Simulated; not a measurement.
# BN: band edges against volume

How do the gap and the masses of BN follow its volume? The cell was relaxed beforehand at this level; its volume lies 1.4 % under that of the starting entry.

Method: DFT r2SCAN, scalar-relativistic, plane waves, PAW; PAW set soft_1.

### 1. Set-up

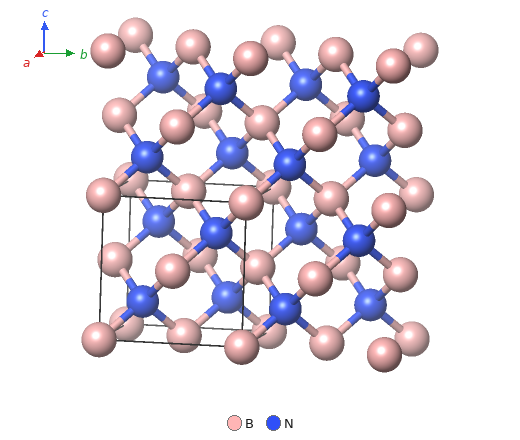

The starting structure, seen slightly off an axis (boron pink, nitrogen blue). 1×2×2 cells are drawn. This picture shows the conventional cell, with its axes. Bonds to atoms that aren't drawn are left out. Some periodic images of atoms are drawn too.

### 2. Tight relaxation

The runs that follow take small differences, which need a base closer to rest than an ordinary relaxation gives.

input.yaml reads:

```yaml
crystal:
  lattice:
    - [0.0, 1.8043631375, 1.8043631375]
    - [1.8043631375, 0.0, 1.8043631375]
    - [1.8043631375, 1.8043631375, 0.0]
  atoms:
    - { symbol: B, position: [0.0, 0.0, 0.0] }
    - { symbol: "N", position: [0.25, 0.25, 0.25] }
kpoints:
  mp_grid: { grid: [8, 8, 8] }
hamiltonian:
  xc: r2scan
  pseudopotentials: { kind: paw, paw: { folder: soft_1 } }
scf:
  occupations: { method: fixed }
output:
  forces: true
  stress: true
  eigenvalues: true
relax:
  adjacent_minimum: "off"
  f_tol: 0.001
  max_steps: 60
  cell: { stress_tol: 0.01 }
```

Launch:

```
dft run input.yaml --threads 4 --pin off --max-ram 9216MiB --backend cpu --events-out ev --progress --plain --runs-dir out
```

Numbers of over 12 decimals in the logs are rounded to 6 here.

The program printed:

```text
Engine: dft, aarch64-unknown-linux-gnu
Pseudopotentials: kind: paw
Pseudopotential: B, paw, valence charge 3, recommended cutoff 500 eV (meta_gga), soft_1/B.paw
Pseudopotential: N, paw, valence charge 5, recommended cutoff 500 eV (meta_gga), soft_1/N.paw
Functional definition: r2SCAN
  parameter k0 = 0.174
  parameter k1 = 0.065
  parameter a1 = 4.9479
  exchange = r2scan_x(k0 = k0, k1 = k1, a1 = a1)
[...]
--- Relaxed structure (3 steps of the walk, 3 accepted, 1 SCFs on fresh bases) ---
  F+E_penalty+E_count = -544.00923922 eV   max|allowed force component| = 1.252e-16 eV/Å   (the final SCF, on the basis selected at the relaxed cell)
  cell:  # Å, volume = 11.7504 Å³
    - [0, 1.804433, 1.804433]
    - [1.804433, 0, 1.804433]
    - [1.804433, 1.804433, 0]
  atoms:
    - { symbol: B, position: [0, 0, 0] }
    - { symbol: N, position: [0.25, 0.25, 0.25] }
[key lines of the parts left out:]
SCF converged after 4 iterations
Free energy (F): -544.009239 eV
Fermi energy:    11.080307 eV
P = ⅓ Tr σ = 0.0004 GPa (0.004 kbar)
```

It took 1.2 s on 4 threads of Arm Neoverse V2, shared host; peak memory 0.29 GiB.

Little changed from the start: no atom moved by 0.005 Å and no cell edge by 0.1 %.

A gap read on the k-mesh alone can miss the band edges.

Numbers from this step:

| Item | Value |
| --- | --- |
| free energy | -544.0092 eV |
| pressure | 3.57e-4 GPa |
| energy per atom | -272.0046 eV |
| volume per atom | 5.875 Å³/atom |
| VBM k | 0, 0, 0 |
| CBM k | 0, -0.5, -0.5 |
| gap on the ground-state mesh | 4.994 eV |
| direct gap on the ground-state mesh | 9.581 eV |

### 3. Cell, V/V0 = 1

A self-consistent run at this geometry gives its density, potential and energy.

The unstrained member of the series.

input.yaml, the sections that differ from step 2:

```yaml
crystal:
  lattice:
    - [0.0, 1.8044334624, 1.8044334624]
    - [1.8044334624, 0.0, 1.8044334624]
    - [1.8044334624, 1.8044334624, 0.0]
  atoms:
    - { symbol: B, position: [0.0, 0.0, 0.0] }
    - { symbol: "N", position: [0.25, 0.25, 0.25] }
scf:
  occupations: { method: gaussian, width: 0.02 }
# kpoints, hamiltonian, output: as in step 2
# relax: removed
```

The program printed:

```text
[...]
Crystal: 2 atoms, lattice volume = 11.750 Å³
Basis set: ecut = 500 eV, 307 PW (Γ), exchange–correlation on 80×80×80 points (64 copies of the dense FFT grid, shifted against one another)
Bands: 8, of which v1, the nominal top of the filled ones, is band 4 counted from 1 (3 counted from 0)
Symmetry: 24 space group operations
[...]
k-points: 29 of 512 (time reversal used)
[...]
Free energy (F): -544.009239 eV
[...]
Internal energy: -544.009239 eV  (E = F + TS)
E sigma→0 (E₀):  -544.009239 eV
Fermi energy:    13.577454 eV
[...]
--- Stress (GPa, compression-positive) ---
        0.000685      -0.000000      -0.000000
        0.000000       0.000685       0.000000
       -0.000000       0.000000       0.000685
  P = ⅓ Tr σ = 0.0007 GPa (0.007 kbar)
--- Band table (eV; the first three rows and the last of 29) ---
[...]
[key lines of the parts left out:]
SCF converged after 7 iterations
```

Elapsed: 0.44 s, on 4 threads; peak memory 0.28 GiB; 1.2 s of CPU time.

The pressure is 0.00 GPa.

The run ends at a pressure of 0.00 GPa.

### 4. Band edges, V/V0 = 1

The curvature is taken from levels at small steps around each extremum, in 13 directions and at two step lengths.

input.yaml, the sections that differ from step 3:

```yaml
scf:
  occupations: { method: gaussian, width: 0.01 }
  n_extra_bands: 8
output:
  eigenvalues: true
  eigenstates:
    kpoints:
      - [0.0, -0.5, -0.5]
      - [0.0, -0.497702524, -0.497702524]
      - [0.002297476, -0.5, -0.497702524]
      - [0.002297476, -0.497702524, -0.5]
      - [0.001624561, -0.498375439, -0.496750878]
      - [-0.001624561, -0.498375439, -0.5]
      - [0.001624561, -0.496750878, -0.498375439]
      - [-0.001624561, -0.5, -0.498375439]
      [... 98 more points cut here ...]
checkpoint:
  read: start.run
  write: ck
  compress: false
  write_wavefunctions: false
  write_every: 100000
# crystal, kpoints, hamiltonian: as in step 3
```

The program printed:

```text
[...]
Crystal: 2 atoms, lattice volume = 11.750 Å³
Basis set: ecut = 500 eV, 307 PW (Γ), exchange–correlation on 80×80×80 points (64 copies of the dense FFT grid, shifted against one another)
Bands: 12, of which v1, the nominal top of the filled ones, is band 4 counted from 1 (3 counted from 0)
Symmetry: 24 space group operations
[...]
k-points: 29 of 512 (time reversal used)
[...]
Fermi energy:    13.577430 eV
[...]
--- Band table (eV; the first three rows and the last of 29) ---
  k-point 0: bands = [-10.2707, 11.0803, 11.0803, 11.0803, 20.6611, 20.6611, 20.6611, 22.1797, ... 4 higher]
  k-point 1: bands = [-9.8771, 9.1149, 10.6866, 10.6866, 21.0344, 21.2623, 21.2623, 23.4499, ... 4 higher]
  k-point 2: bands = [-8.7373, 5.3425, 9.9078, 9.9078, 21.4608, 22.2573, 22.2573, 25.6846, ... 4 higher]
  k-point 28: bands = [-4.2345, 3.0877, 3.8399, 4.3708, 21.4494, 25.3939, 26.5870, 26.7248, ... 4 higher]
[key lines of the parts left out:]
SCF converged after 2 iterations
Free energy (F): -544.009239 eV
```

Wall time 0.72 s (4 threads); peak memory 0.26 GiB; 2.4 s of CPU time.

Principal masses from central differences at 0.008 and 0.03 1/Å; none where several bands meet, where no mass tensor could be fitted or where the gap at the point is too small for a parabola. Band extrema:

```
      band  point  k1    k2    k3  valleys in the zone  degeneracy  E - E_VBM (eV)  direct gap there (eV)  m1 (m_e)  m2 (m_e)  m3 (m_e)  DOS mass of one valley (m_e)  conductivity mass (m_e)  non-parabolicity (1/eV)
conduction      X   0  -0.5  -0.5                    3           1           4.994                  10.11     0.291     0.291     0.871                          0.42                    0.375                        -
   valence      Γ   0     0     0                    1           3               0                  9.581         -         -         -                             -                        -                        -
```

The gap is 4.994 eV.

### 5. Cell, V/V0 = 0.98

The volume is imposed; shape and ions relax where symmetry leaves them free.

The cell differs from the one that the last finished run ended in (a 2.552 → 2.535 Å, b 2.552 → 2.535 Å, c 2.552 → 2.535 Å).

input.yaml, the sections that differ from step 4:

```yaml
crystal:
  lattice:
    - [0.0, 1.7923228058, 1.7923228058]
    - [1.7923228058, 0.0, 1.7923228058]
    - [1.7923228058, 1.7923228058, 0.0]
  atoms:
    - { symbol: B, position: [0.0, 0.0, 0.0] }
    - { symbol: "N", position: [0.25, 0.25, 0.25] }
scf:
  occupations: { method: gaussian, width: 0.02 }
output:
  forces: true
  stress: true
  eigenvalues: true
# kpoints, hamiltonian: as in step 4
# checkpoint: removed
```

The program printed:

```text
[...]
Crystal: 2 atoms, lattice volume = 11.515 Å³
Basis set: ecut = 500 eV, 283 PW (Γ), exchange–correlation on 80×80×80 points (64 copies of the dense FFT grid, shifted against one another)
Bands: 8, of which v1, the nominal top of the filled ones, is band 4 counted from 1 (3 counted from 0)
Symmetry: 24 space group operations
[...]
k-points: 29 of 512 (time reversal used)
[...]
Free energy (F): -544.003330 eV
[...]
Internal energy: -544.003330 eV  (E = F + TS)
E sigma→0 (E₀):  -544.003330 eV
Fermi energy:    13.918836 eV
[...]
--- Stress (GPa, compression-positive) ---
        8.195597      -0.000000       0.000000
        0.000000       8.195597       0.000000
       -0.000000       0.000000       8.195597
  P = ⅓ Tr σ = 8.1956 GPa (81.956 kbar)
--- Band table (eV; the first three rows and the last of 29) ---
[...]
[key lines of the parts left out:]
SCF converged after 7 iterations
```

Wall time 0.43 s (4 threads); peak memory 0.28 GiB.

The pressure is 8.20 GPa.

The run ends at a pressure of 8.20 GPa.

### 6. Band edges, V/V0 = 0.98

input.yaml, the sections that differ from step 5:

```yaml
scf:
  occupations: { method: gaussian, width: 0.01 }
  n_extra_bands: 8
output:
  eigenvalues: true
  eigenstates:
    kpoints:
      - [0.0, 0.5, 0.5]
      - [0.0, 0.502282056, 0.502282056]
      - [0.002282056, 0.5, 0.502282056]
      - [0.002282056, 0.502282056, 0.5]
      - [0.001613657, 0.501613657, 0.503227315]
      - [-0.001613657, 0.501613657, 0.5]
      - [0.001613657, 0.503227315, 0.501613657]
      - [-0.001613657, 0.5, 0.501613657]
      [... 98 more points cut here ...]
checkpoint:
  read: start.run
  write: ck
  compress: false
  write_wavefunctions: false
  write_every: 100000
# crystal, kpoints, hamiltonian: as in step 5
```

The program printed:

```text
[...]
Crystal: 2 atoms, lattice volume = 11.515 Å³
Basis set: ecut = 500 eV, 283 PW (Γ), exchange–correlation on 80×80×80 points (64 copies of the dense FFT grid, shifted against one another)
Bands: 12, of which v1, the nominal top of the filled ones, is band 4 counted from 1 (3 counted from 0)
Symmetry: 24 space group operations
[...]
k-points: 29 of 512 (time reversal used)
[...]
Fermi energy:    13.918815 eV
[...]
--- Band table (eV; the first three rows and the last of 29) ---
  k-point 0: bands = [-10.1787, 11.4089, 11.4089, 11.4089, 21.0905, 21.0905, 21.0905, 22.8586, ... 4 higher]
  k-point 1: bands = [-9.7785, 9.4169, 11.0064, 11.0064, 21.5230, 21.7049, 21.7049, 24.0957, ... 4 higher]
  k-point 2: bands = [-8.6185, 5.5883, 10.2120, 10.2120, 22.0134, 22.7151, 22.7151, 26.2976, ... 4 higher]
  k-point 28: bands = [-3.9999, 3.3255, 4.0115, 4.5540, 21.8719, 25.9770, 27.0453, 27.3837, ... 4 higher]
[key lines of the parts left out:]
SCF converged after 2 iterations
Free energy (F): -544.003330 eV
```

The job ended after 0.71 s (4 threads; peak memory 0.26 GiB; 2.3 s of CPU time).

Principal masses from central differences at 0.008 and 0.03 1/Å; none where several bands meet, where no mass tensor could be fitted or where the gap at the point is too small for a parabola. Band extrema:

```
      band  point  k1   k2   k3  valleys in the zone  degeneracy  E - E_VBM (eV)  direct gap there (eV)  m1 (m_e)  m2 (m_e)  m3 (m_e)  DOS mass of one valley (m_e)  conductivity mass (m_e)  non-parabolicity (1/eV)
conduction      X   0  0.5  0.5                    3           1            5.02                  10.24      0.29      0.29     0.863                         0.417                    0.373                        -
   valence      Γ   0    0    0                    1           3               0                  9.682         -         -         -                             -                        -                        -
```

The gap is 5.020 eV, +26 meV against the first member of the series.

### 7. Cell, V/V0 = 1.02

The cell differs from the one that the last finished run ended in (a 2.535 → 2.569 Å, b 2.535 → 2.569 Å, c 2.535 → 2.569 Å).

input.yaml, the sections that differ from step 6:

```yaml
crystal:
  lattice:
    - [0.0, 1.8163837011, 1.8163837011]
    - [1.8163837011, 0.0, 1.8163837011]
    - [1.8163837011, 1.8163837011, 0.0]
  atoms:
    - { symbol: B, position: [0.0, 0.0, 0.0] }
    - { symbol: "N", position: [0.25, 0.25, 0.25] }
scf:
  occupations: { method: gaussian, width: 0.02 }
output:
  forces: true
  stress: true
  eigenvalues: true
# kpoints, hamiltonian: as in step 6
# checkpoint: removed
```

The program printed:

```text
[...]
Crystal: 2 atoms, lattice volume = 11.985 Å³
Basis set: ecut = 500 eV, 307 PW (Γ), exchange–correlation on 80×80×80 points (64 copies of the dense FFT grid, shifted against one another)
Bands: 8, of which v1, the nominal top of the filled ones, is band 4 counted from 1 (3 counted from 0)
Symmetry: 24 space group operations
[...]
k-points: 29 of 512 (time reversal used)
[...]
Free energy (F): -544.003684 eV
[...]
Internal energy: -544.003684 eV  (E = F + TS)
E sigma→0 (E₀):  -544.003684 eV
Fermi energy:    13.248084 eV
[...]
--- Stress (GPa, compression-positive) ---
       -7.464602       0.000000      -0.000000
        0.000000      -7.464602       0.000000
       -0.000000       0.000000      -7.464602
  P = ⅓ Tr σ = -7.4646 GPa (-74.646 kbar)
--- Band table (eV; the first three rows and the last of 29) ---
[...]
[key lines of the parts left out:]
SCF converged after 7 iterations
```

It took 0.43 s on 4 threads; peak memory 0.28 GiB.

The pressure is -7.46 GPa.

The run ends at a pressure of -7.46 GPa.

### 8. Band edges, V/V0 = 1.02

input.yaml, the sections that differ from step 7:

```yaml
scf:
  occupations: { method: gaussian, width: 0.01 }
  n_extra_bands: 8
output:
  eigenvalues: true
  eigenstates:
    kpoints:
      - [0.0, 0.5, 0.5]
      - [0.0, 0.502312692, 0.502312692]
      - [0.002312692, 0.5, 0.502312692]
      - [0.002312692, 0.502312692, 0.5]
      - [0.00163532, 0.50163532, 0.50327064]
      - [-0.00163532, 0.50163532, 0.5]
      - [0.00163532, 0.50327064, 0.50163532]
      - [-0.00163532, 0.5, 0.50163532]
      [... 98 more points cut here ...]
checkpoint:
  read: start.run
  write: ck
  compress: false
  write_wavefunctions: false
  write_every: 100000
# crystal, kpoints, hamiltonian: as in step 7
```

The program printed:

```text
[...]
Crystal: 2 atoms, lattice volume = 11.985 Å³
Basis set: ecut = 500 eV, 307 PW (Γ), exchange–correlation on 80×80×80 points (64 copies of the dense FFT grid, shifted against one another)
Bands: 12, of which v1, the nominal top of the filled ones, is band 4 counted from 1 (3 counted from 0)
Symmetry: 24 space group operations
[...]
k-points: 29 of 512 (time reversal used)
[...]
Fermi energy:    13.248058 eV
[...]
--- Band table (eV; the first three rows and the last of 29) ---
  k-point 0: bands = [-10.3591, 10.7638, 10.7638, 10.7638, 20.2457, 20.2457, 20.2457, 21.5238, ... 4 higher]
  k-point 1: bands = [-9.9719, 8.8235, 10.3784, 10.3784, 20.5577, 20.8343, 20.8343, 22.8304, ... 4 higher]
  k-point 2: bands = [-8.8519, 5.1054, 9.6146, 9.6146, 20.9250, 21.8143, 21.8143, 25.0934, ... 4 higher]
  k-point 28: bands = [-4.4606, 2.8587, 3.6744, 4.1939, 21.0410, 24.8303, 26.0886, 26.1427, ... 4 higher]
[key lines of the parts left out:]
SCF converged after 2 iterations
Free energy (F): -544.003684 eV
```

Run time: 0.72 s. Hardware: 4 threads; peak memory 0.26 GiB; 2.4 s of CPU time.

Principal masses from central differences at 0.008 and 0.03 1/Å; none where several bands meet, where no mass tensor could be fitted or where the gap at the point is too small for a parabola. Band extrema:

```
      band  point  k1   k2   k3  valleys in the zone  degeneracy  E - E_VBM (eV)  direct gap there (eV)  m1 (m_e)  m2 (m_e)  m3 (m_e)  DOS mass of one valley (m_e)  conductivity mass (m_e)  non-parabolicity (1/eV)
conduction      X   0  0.5  0.5                    3           1           4.968                  9.987     0.293     0.293     0.879                         0.422                    0.376                        -
   valence      Γ   0    0    0                    1           3               0                  9.482         -         -         -                             -                        -                        -
```

The gap is 4.968 eV, -26 meV against the first member of the series.

### 9. Cell, V/V0 = 0.96

The cell differs from the one that the last finished run ended in (a 2.569 → 2.517 Å, b 2.569 → 2.517 Å, c 2.569 → 2.517 Å).

input.yaml, the sections that differ from step 8:

```yaml
crystal:
  lattice:
    - [0.0, 1.7800462369, 1.7800462369]
    - [1.7800462369, 0.0, 1.7800462369]
    - [1.7800462369, 1.7800462369, 0.0]
  atoms:
    - { symbol: B, position: [0.0, 0.0, 0.0] }
    - { symbol: "N", position: [0.25, 0.25, 0.25] }
scf:
  occupations: { method: gaussian, width: 0.02 }
output:
  forces: true
  stress: true
  eigenvalues: true
# kpoints, hamiltonian: as in step 8
# checkpoint: removed
```

The program printed:

```text
[...]
Crystal: 2 atoms, lattice volume = 11.280 Å³
Basis set: ecut = 500 eV, 283 PW (Γ), exchange–correlation on 80×80×80 points (64 copies of the dense FFT grid, shifted against one another)
Bands: 8, of which v1, the nominal top of the filled ones, is band 4 counted from 1 (3 counted from 0)
Symmetry: 24 space group operations
[...]
k-points: 29 of 512 (time reversal used)
[...]
Free energy (F): -543.984823 eV
[...]
Internal energy: -543.984823 eV  (E = F + TS)
E sigma→0 (E₀):  -543.984823 eV
Fermi energy:    14.272780 eV
[...]
--- Stress (GPa, compression-positive) ---
       17.190979      -0.000000      -0.000000
        0.000000      17.190979       0.000000
       -0.000000       0.000000      17.190979
  P = ⅓ Tr σ = 17.1910 GPa (171.910 kbar)
--- Band table (eV; the first three rows and the last of 29) ---
[...]
[key lines of the parts left out:]
SCF converged after 7 iterations
```

Elapsed: 0.43 s, on 4 threads; peak memory 0.28 GiB.

The pressure is 17.19 GPa.

The run ends at a pressure of 17.19 GPa.

(Continued in part 2 of 3.)

[Launcher and loader lines and one remark on files are left out of these logs.]

[Logs are printed without paths, hosts, clocks, repeated set-up lines and the standing remarks that a program may print on its own settings, such as how far it seeks lower states.]

[Hosts, paths, dates, database ids (printed as entryN), source tags and the programs' standing remarks are cut or masked in the printed files.]
